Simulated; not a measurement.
# Ge3N4: field-gradient calculation

System: Ge3N4 (14 atoms in the cell).
Method: DFT, PBE, plane waves, PAW, no spin polarisation.

The structure derives from an entry of the Crystallography Open Database.

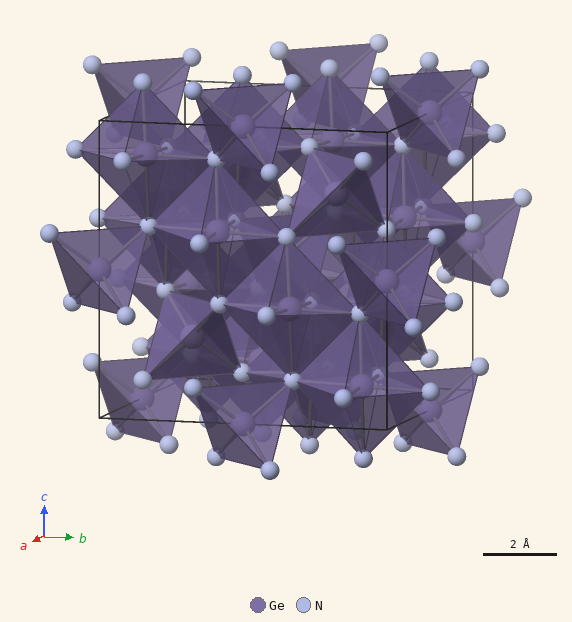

**Figure 1.** The structure (polyhedral view of the cell 4 times as large as that of the calculation, set on its symmetry axes, seen slightly off an axis; polyhedra are completed across the faces of the cell).

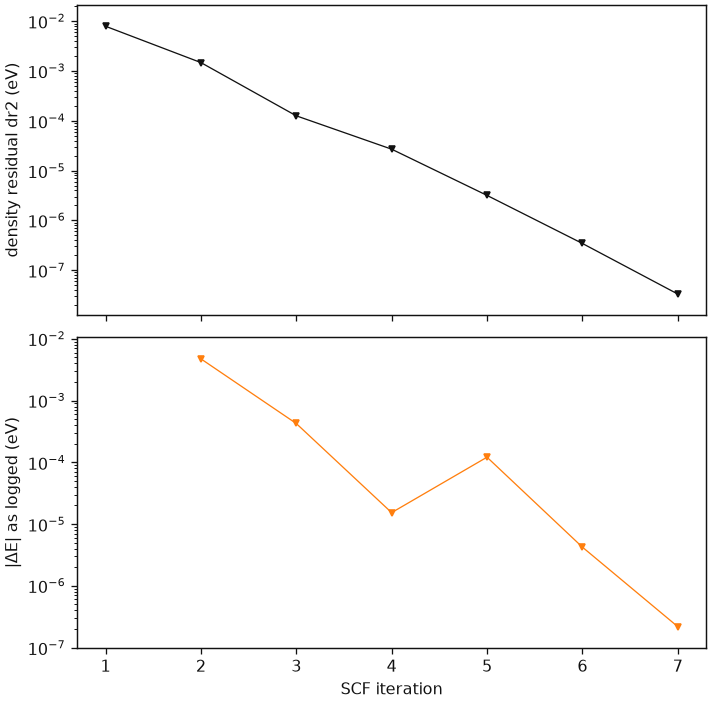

**Figure 2.** Convergence of the self-consistent field: density residual dr2 and size of the energy change against the SCF iteration. The residual falls at every step.

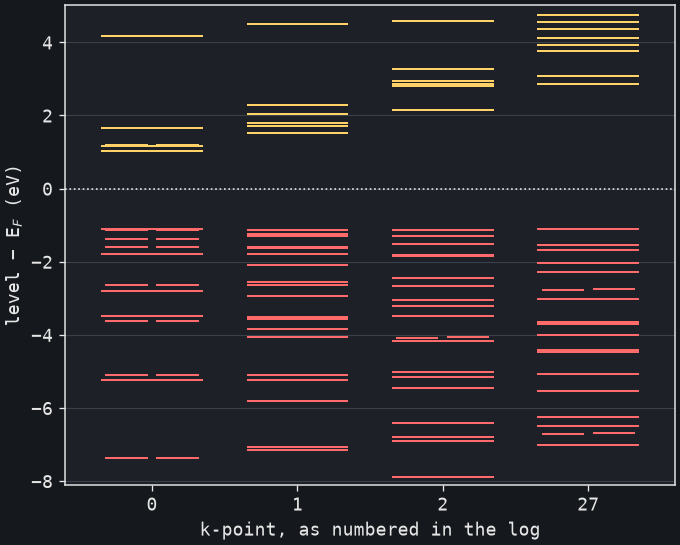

**Figure 3.** Kohn–Sham levels near the Fermi level (dotted) at the few k-points that the log prints; levels within 0.02 eV of each other stand side by side. Among these points the highest filled and lowest empty levels are 2.14 eV apart; the gap on the full mesh, 2.10 eV, has an edge at a point that isn't printed.

The input and output of the run follow.

### The input
```yaml
crystal:
  lattice:
    - [0.0, 4.15455, 4.15455]
    - [4.15455, 0.0, 4.15455]
    - [4.15455, 4.15455, 0.0]
  atoms:
    - { symbol: Ge, position: [0.125, 0.125, 0.125] }
    - { symbol: Ge, position: [0.625, 0.125, 0.125] }
    - { symbol: Ge, position: [0.125, 0.125, 0.625] }
    - { symbol: Ge, position: [0.125, 0.625, 0.125] }
    - { symbol: Ge, position: [0.5, 0.5, 0.5] }
    - { symbol: Ge, position: [0.75, 0.75, 0.75] }
    - { symbol: "N", position: [0.8832, 0.8832, 0.8832] }
    - { symbol: "N", position: [0.8996, 0.3668, 0.3668] }
    - { symbol: "N", position: [0.8832, 0.8832, 0.3504] }
    - { symbol: "N", position: [0.3668, 0.8996, 0.3668] }
    - { symbol: "N", position: [0.3504, 0.8832, 0.8832] }
    - { symbol: "N", position: [0.3668, 0.3668, 0.3668] }
    - { symbol: "N", position: [0.8832, 0.3504, 0.8832] }
    - { symbol: "N", position: [0.3668, 0.3668, 0.8996] }
kpoints:
  mp_grid: { grid: [6, 6, 6], shift: [0.5, 0.5, 0.5] }
scf:
  occupations: { method: fermi_dirac, width: 0.02 }
hamiltonian:
  xc: pbe
  pseudopotentials: { kind: paw, frozen_core: stored }
output:
  forces: true
  stress: true
  populations: true
  efg: { quadrupole_moments_barn: { Ge: -0.196, "N": 0.02044 } }
basis:
  ecutrho_ratio: 12
```

Command:
```bash
dft run input.yaml --threads 4 --pin off --max-ram 8192MiB --backend cpu --events-out ev --progress --plain --runs-dir out
```

### Log
```
Warning: crystal.symmetry: narrowed to the stabiliser of the k-point mesh — unitary ops 48 → 12; excluded 36 operations that carry a point of the 6×6×6 mesh (shift [0.5, 0.5, 0.5]) off the mesh (the run samples exactly the mesh kpoints.mp_grid names, as under crystal.symmetry.detect: false, and its converged state has the mesh's symmetry, not the crystal's; ε∞, the Born charges and the force constants of a linear response (`dielectric:` by the response, `phonons.method: dfpt`) are averaged over those of the crystal's operations that the state keeps within a tolerance, where `mesh_tensors`, `unaveraged_element` or `gamma_mean_max_change_ev_ang2` stands beside them; a row that `dielectric.field_direction` solves alone is averaged likewise, with nothing beside; a Γ-centred mesh of equal divisions is mapped onto itself by every operation and keeps the whole group, as does a half-shifted one under kpoints.further_shifts: images)
Engine: dft, x86_64-unknown-linux-gnu
Pseudopotentials: kind: paw
Pseudopotential: Ge, paw, valence charge 14, recommended cutoff 420 eV (normal), Ge.paw
Pseudopotential: N, paw, valence charge 5, recommended cutoff 420 eV (normal), N.paw
Functional definition: PBE
  parameter kappa = 0.804
  parameter beta = 0.06672455060314922
  exchange = pbe_x(kappa = kappa, mu = beta*pi^2/3)
  correlation = pbe_c(beta = beta)
Crystal: 14 atoms, lattice volume = 143.417 Å³
Basis set: ecut = 420 eV, 2741 PW (Γ), exchange–correlation on 144×144×144 points (8 copies of the dense FFT grid, shifted against one another)
Bands: 76, of which v1, the nominal top of the filled ones, is band 62 counted from 1 (61 counted from 0)
Symmetry: 12 space group operations
k-points: 28 of 216
Non-local potential: Ge, projectors of the file, l = 0: 2, l = 1: 2, l = 2: 3, l = 3: 1
Non-local potential: N, projectors of the file, l = 0: 2, l = 1: 2, l = 2: 1
PAW form: soft (Blöchl's): semilocal exchange-correlation on the pseudo side does not see the compensation charge
PAW one-centre angular grid: Ge, 590 points (default); XC on 64 Gauss nodes
PAW one-centre angular grid: N, 110 points (default); XC on 64 Gauss nodes
Initial density: superposition of atomic densities (neutral atoms: chi_scale 0, normalization atom), corrected by the library's trained network
Initial wavefunctions: pseudopotential atomic-orbital guess
Functional: x = pbe(κ = 0.804, μ = 0.2195149727645171), c = pbe(β = 0.06672455060314922)
SCF iter   1: F=—  HF=-28840.601580 eV  |F-HF|=—  |Δ(HF+E_count)|=         —  Δρ=2.47e-3  dr2=7.95e-3  ethr=1.77e-3  ⟨swp⟩=6.6  Hψ=8116  notcnv=0  defer=24
preconditioner: auto → Resta (q_TF=auto, 2.663 Å⁻¹)  ε∞=3.6  [insulator: Δε(μ)=2.114 eV  Ē_g=21.381 eV  σ=0.020 eV  W_gap=1.00  n_scr=58 (ndim 8)  ℏωp=34.5 eV  f_vac=0.000  D(μ)=0.00/eV (n_scr^D=0)  ε∞_Penn≈3.6]
SCF iter   2: F=—  HF=-28840.596838 eV  |F-HF|=—  |Δ(HF+E_count)|=   4.74e-3  Δρ=1.22e-3  dr2=1.48e-3  ethr=6.41e-6  ⟨swp⟩=2.0  Hψ=4374  notcnv=0  defer=179
SCF iter   3: F=—  HF=-28840.597263 eV  |F-HF|=—  |Δ(HF+E_count)|=   4.25e-4  Δρ=4.34e-4  dr2=1.26e-4  ethr=1.20e-6  ⟨swp⟩=2.0  Hψ=3808  notcnv=0  defer=179
SCF iter   4: F=—  HF=-28840.597278 eV  |F-HF|=—  |Δ(HF+E_count)|=   1.53e-5  Δρ=1.80e-4  dr2=2.69e-5  ethr=1.02e-7  ⟨swp⟩=2.0  Hψ=3653  notcnv=0  defer=179
SCF iter   5: F=—  HF=-28840.597400 eV  |F-HF|=—  |Δ(HF+E_count)|=   1.21e-4  Δρ=5.21e-5  dr2=3.17e-6  ethr=2.17e-8  ⟨swp⟩=2.0  Hψ=3619  notcnv=0  defer=179
SCF iter   6: F=—  HF=-28840.597404 eV  |F-HF|=—  |Δ(HF+E_count)|=   4.23e-6  Δρ=1.81e-5  dr2=3.43e-7  ethr=2.56e-9  ⟨swp⟩=2.0  Hψ=2809  notcnv=0  defer=179
SCF iter   7: F=-28840.597404 eV  HF=-28840.597404 eV  |F-HF|=6.63e-8  |Δ(HF+E_count)|=   2.18e-7  Δρ=5.33e-6  dr2=3.30e-8  ethr=8.06e-11  ⟨swp⟩=10.3  Hψ=8697  notcnv=0
SCF 1 converged in 7 iterations: F = -28840.597404 eV  dr2 = 3.30e-8
  greatest PAW one-centre occupation: 0.999 electrons in one spin orbital (limit 2), on the Ge atom at site 0 (counted from 0), in its partial waves of l = 2
SCF converged after 7 iterations
Free energy (F): -28840.597404 eV
Harris-Foulkes:  -28840.597404 eV  (|F-HF|=6.63e-8)
Internal energy: -28840.597404 eV  (E = F + TS)
E sigma→0 (E₀):  -28840.597404 eV
Fermi energy:    12.631696 eV
--- Per-component energies (eV) ---
  E_band       = -420.546236
  E_kinetic    = 1724.667410
  E_local      = -14049.348119  (includes V_loc(G=0)·N_el)
  E_nonlocal   = 2906.834916
  E_hartree    = 6038.693909
  E_xc         = -933.065614
  E_vxc        = -999.689823  (∫ρ·V_xc dr)
  E_paw        = -13167.673464  (= ΣΔE_a)
  E_vpaw       = -2080.382293  (= ΣTr[D̂ρ^β])
  E_aug_tail   = -0.000011  (compensation charges beyond the density's cutoff)
  E_ewald      = -11360.706431
  E_smearing   = -0.000000  (= −TS)
  E_closure    = -0.000000  (closes the sum)
  Σ components = -28840.597404   (vs F -28840.597404, Δ=0.00e0)
--- Forces (eV/Å), atoms counted from 1 ---
  atom   1  Ge    -0.00000000    -0.00000000     0.00000000
  atom   2  Ge     0.00000000     0.00000000    -0.00000000
  atom   3  Ge     0.00000000    -0.00000000     0.00000000
  atom   4  Ge     0.00000000     0.00000000    -0.00000000
  atom   5  Ge     0.00005369     0.00005369     0.00005369
  atom   6  Ge    -0.00005369    -0.00005369    -0.00005369
  atom   7  N      0.00777909     0.00777909     0.00777909
  atom   8  N     -0.00763307     0.00768040     0.00768040
  atom   9  N     -0.00768040    -0.00768040     0.00763307
  atom  10  N      0.00768040    -0.00763307     0.00768040
  atom  11  N      0.00763307    -0.00768040    -0.00768040
  atom  12  N     -0.00777909    -0.00777909    -0.00777909
  atom  13  N     -0.00768040     0.00763307    -0.00768040
  atom  14  N      0.00768040     0.00768040    -0.00763307
  max |Σ_I F_I| component: 1.99e-17 eV/Å
--- Stress (GPa, compression-positive) ---
        0.343609      -0.000585      -0.000585
       -0.000585       0.343609      -0.000585
       -0.000585      -0.000585       0.343609
  P = ⅓ Tr σ = 0.3436 GPa (3.436 kbar)
--- PAW observables at the nuclei: V_zz in 10²¹ V/m², potentials from the cell's mean, atoms counted from 1 ---
  atom   1  Ge V_zz =    -0.840828   η = 0.0000   by run symmetry: allowed   C_q = +3.9849 MHz
            electrostatic potential = -4325.479707 V   contact ρ = none
  atom   2  Ge V_zz =    -0.842240   η = 0.0011   by run symmetry: allowed   C_q = +3.9916 MHz
            electrostatic potential = -4325.479820 V   contact ρ = none
  atom   3  Ge V_zz =    -0.842240   η = 0.0011   by run symmetry: allowed   C_q = +3.9916 MHz
            electrostatic potential = -4325.479820 V   contact ρ = none
  atom   4  Ge V_zz =    -0.842240   η = 0.0011   by run symmetry: allowed   C_q = +3.9916 MHz
            electrostatic potential = -4325.479820 V   contact ρ = none
  atom   5  Ge V_zz =    +0.000975   η = 0.0000   by run symmetry: allowed   C_q = -0.0046 MHz
            electrostatic potential = -4324.942033 V   contact ρ = none
  atom   6  Ge V_zz =    +0.000975   η = 0.0000   by run symmetry: allowed   C_q = -0.0046 MHz
            electrostatic potential = -4324.942033 V   contact ρ = none
  atom   7  N  V_zz =    +4.372335   η = 0.0000   by run symmetry: allowed   C_q = +2.1610 MHz
            electrostatic potential = -519.564604 V   contact ρ = none
  atom   8  N  V_zz =    +4.371813   η = 0.0001   by run symmetry: allowed   C_q = +2.1607 MHz
            electrostatic potential = -519.565233 V   contact ρ = none
  atom   9  N  V_zz =    +4.371813   η = 0.0001   by run symmetry: allowed   C_q = +2.1607 MHz
            electrostatic potential = -519.565233 V   contact ρ = none
  atom  10  N  V_zz =    +4.371813   η = 0.0001   by run symmetry: allowed   C_q = +2.1607 MHz
            electrostatic potential = -519.565233 V   contact ρ = none
  atom  11  N  V_zz =    +4.371813   η = 0.0001   by run symmetry: allowed   C_q = +2.1607 MHz
            electrostatic potential = -519.565233 V   contact ρ = none
  atom  12  N  V_zz =    +4.372335   η = 0.0000   by run symmetry: allowed   C_q = +2.1610 MHz
            electrostatic potential = -519.564604 V   contact ρ = none
  atom  13  N  V_zz =    +4.371813   η = 0.0001   by run symmetry: allowed   C_q = +2.1607 MHz
            electrostatic potential = -519.565233 V   contact ρ = none
  atom  14  N  V_zz =    +4.371813   η = 0.0001   by run symmetry: allowed   C_q = +2.1607 MHz
            electrostatic potential = -519.565233 V   contact ρ = none
--- Band table (eV; the first three rows and the last of 28) ---
  k-point 0: bands = ["-12.7782", "-12.7782", "-12.7776", "-12.7692", "-12.7687", "-12.7687", "-12.6930", "-12.6930", "-12.6867", "-12.6867", "-12.4140", "-12.4115", "-12.4115", "-12.3467", "-12.3011", "-12.3011", "-12.2110", "-12.2110", "-12.2091", "-12.2067", "-12.2054", "-12.2054", "-12.1799", "-12.1785", "-12.1785", "-12.1644", "-12.1644", "-12.1215", "-12.1215", "-12.1199", "-6.3174", "-3.5766", "-2.6411", "-2.5321", "-2.5321", "-1.5791", "-1.5631", "-1.5631", "1.2130", "2.2165", "2.9223", "2.9223", "2.9986", "5.2596", "5.2596", "7.4083", "7.5342", "7.5342", "9.0110", "9.0110", "9.1458", "9.8207", "10.0067", "10.0067", "10.8430", "11.0407", "11.0407", "11.2511", "11.2511", "11.5052", "11.5052", "11.5271", "13.6627", "13.8075", "13.8294", "13.8294", "14.2943", "16.8136", "17.7537", "17.8167", "17.8167", "19.6128", "19.8400", "19.8400", "20.5232", "20.5232"]
  k-point 1: bands = ["-12.7780", "-12.7767", "-12.7747", "-12.7716", "-12.7703", "-12.7688", "-12.6929", "-12.6927", "-12.6871", "-12.6869", "-12.4117", "-12.4005", "-12.3956", "-12.3369", "-12.3024", "-12.2955", "-12.2225", "-12.2200", "-12.2118", "-12.2096", "-12.2034", "-12.2031", "-12.1848", "-12.1783", "-12.1776", "-12.1675", "-12.1655", "-12.1308", "-12.1264", "-12.1212", "-6.1410", "-3.7373", "-2.9781", "-2.5638", "-2.3961", "-1.8563", "-1.7811", "-1.5106", "1.6106", "2.6692", "3.0638", "3.2331", "3.5105", "5.4781", "5.5687", "6.8302", "7.3948", "7.5318", "8.5837", "8.7821", "9.0771", "9.1282", "9.6856", "9.9895", "10.0731", "10.5394", "10.8418", "11.0115", "11.0400", "11.3319", "11.3850", "11.4873", "14.1586", "14.3529", "14.4195", "14.6709", "14.9160", "17.1345", "18.0273", "18.2769", "18.3469", "19.0787", "19.5989", "19.6208", "20.2089", "20.4187"]
  k-point 2: bands = ["-12.7770", "-12.7767", "-12.7754", "-12.7717", "-12.7699", "-12.7687", "-12.6924", "-12.6922", "-12.6877", "-12.6875", "-12.4105", "-12.3744", "-12.3665", "-12.3165", "-12.3030", "-12.2900", "-12.2474", "-12.2401", "-12.2282", "-12.2100", "-12.1995", "-12.1992", "-12.1894", "-12.1763", "-12.1749", "-12.1699", "-12.1669", "-12.1447", "-12.1402", "-12.1213", "-5.7279", "-4.3531", "-3.1474", "-2.4319", "-2.2243", "-2.1952", "-2.0503", "-1.6857", "2.2031", "3.3102", "3.4365", "3.6496", "4.7475", "5.7396", "5.8409", "6.2318", "7.1872", "7.4863", "7.6188", "8.4762", "8.5515", "8.5702", "9.1567", "9.4138", "9.5949", "9.9593", "10.1987", "10.7837", "10.8187", "11.1164", "11.3479", "11.5058", "14.7896", "15.4424", "15.4996", "15.5636", "15.9151", "17.2095", "17.7776", "17.8327", "18.6874", "19.0542", "19.8908", "19.9993", "20.4924", "20.7952"]
  k-point 27: bands = ["-12.7782", "-12.7768", "-12.7757", "-12.7714", "-12.7701", "-12.7665", "-12.6918", "-12.6917", "-12.6882", "-12.6881", "-12.4037", "-12.3611", "-12.3478", "-12.3061", "-12.3050", "-12.2889", "-12.2637", "-12.2484", "-12.2385", "-12.2126", "-12.1983", "-12.1975", "-12.1903", "-12.1779", "-12.1734", "-12.1687", "-12.1652", "-12.1517", "-12.1472", "-12.1252", "-5.3523", "-4.6809", "-3.4226", "-2.6349", "-2.4342", "-2.0517", "-1.8610", "-1.7237", "2.5060", "3.5582", "3.7027", "4.0700", "5.6213", "5.9275", "5.9429", "6.1487", "6.3884", "7.0914", "7.5516", "8.1635", "8.2052", "8.6413", "8.9204", "8.9854", "9.6083", "9.8539", "9.8734", "10.3511", "10.6055", "10.9636", "11.0986", "11.5258", "15.4985", "15.7011", "16.3894", "16.5583", "16.7500", "16.9973", "17.1892", "17.3794", "18.9745", "19.5179", "20.1471", "20.4304", "20.4527", "20.7476"]
--- Löwdin populations: 14 sites ---
  site symbol       q [e]
     0     Ge     12.8468
     1     Ge     12.8468
     2     Ge     12.8468
     3     Ge     12.8468
     4     Ge     12.8485
     5     Ge     12.8485
     6      N      5.8141
     7      N      5.8141
     8      N      5.8141
     9      N      5.8141
    10      N      5.8141
    11      N      5.8141
    12      N      5.8141
    13      N      5.8141
  spilling = 0.003247 (of n_electrons = 124.000000)
```

### File populations.tsv
```
# site	symbol	l	j	q
# orbitals = lowdin
# n_electrons = 124.000000
# spilling = 0.003247
0	Ge	0_4S	-	0.985327
0	Ge	1_4P	-	1.863797
0	Ge	2_3D	-	9.997708
1	Ge	0_4S	-	0.985334
1	Ge	1_4P	-	1.863803
1	Ge	2_3D	-	9.997708
2	Ge	0_4S	-	0.985334
2	Ge	1_4P	-	1.863803
2	Ge	2_3D	-	9.997708
3	Ge	0_4S	-	0.985334
3	Ge	1_4P	-	1.863803
3	Ge	2_3D	-	9.997708
4	Ge	0_4S	-	1.048306
4	Ge	1_4P	-	1.805064
4	Ge	2_3D	-	9.995117
5	Ge	0_4S	-	1.048306
5	Ge	1_4P	-	1.805064
5	Ge	2_3D	-	9.995117
6	N	0_2S	-	1.498105
6	N	1_2P	-	4.316008
7	N	0_2S	-	1.498099
7	N	1_2P	-	4.316042
8	N	0_2S	-	1.498099
8	N	1_2P	-	4.316042
9	N	0_2S	-	1.498099
9	N	1_2P	-	4.316042
10	N	0_2S	-	1.498099
10	N	1_2P	-	4.316042
11	N	0_2S	-	1.498105
11	N	1_2P	-	4.316008
12	N	0_2S	-	1.498099
12	N	1_2P	-	4.316042
13	N	0_2S	-	1.498099
13	N	1_2P	-	4.316042
```

### Key numbers

| quantity | value |
| --- | --- |
| outcome | converged |
| space group (tolerance 0.01 Å) | Fd-3m (227) |
| electrons treated | 124 |
| free energy | −28840.5974 eV |
| Fermi energy | 12.632 eV |
| gap on the k-point mesh | 2.10 eV |
| pressure | 0.34 GPa |
| field gradient V_zz (10²¹ V/m²) | Ge −0.84, Ge −0.84, Ge −0.84, Ge −0.84, Ge 0.0010, Ge 0.0010, N 4.37, N 4.37 (the first 8 of 14 sites) |
| largest force (length of the vector), held atoms and coordinates included | 0.013 eV/Å |
| hardware | 4 threads of Intel Xeon (Granite Rapids), 64 GiB of memory available, shared host |
| wall time | 4.2 s (CPU time 15 s) |
| peak memory | 0.95 GiB |

### Remarks

Settings chosen away from the usual ones: basis.ecutrho_ratio = 12, kpoints.mp_grid.shift = [0.5, 0.5, 0.5]. The program warns: the k-point mesh lowers the symmetry that the run can use.
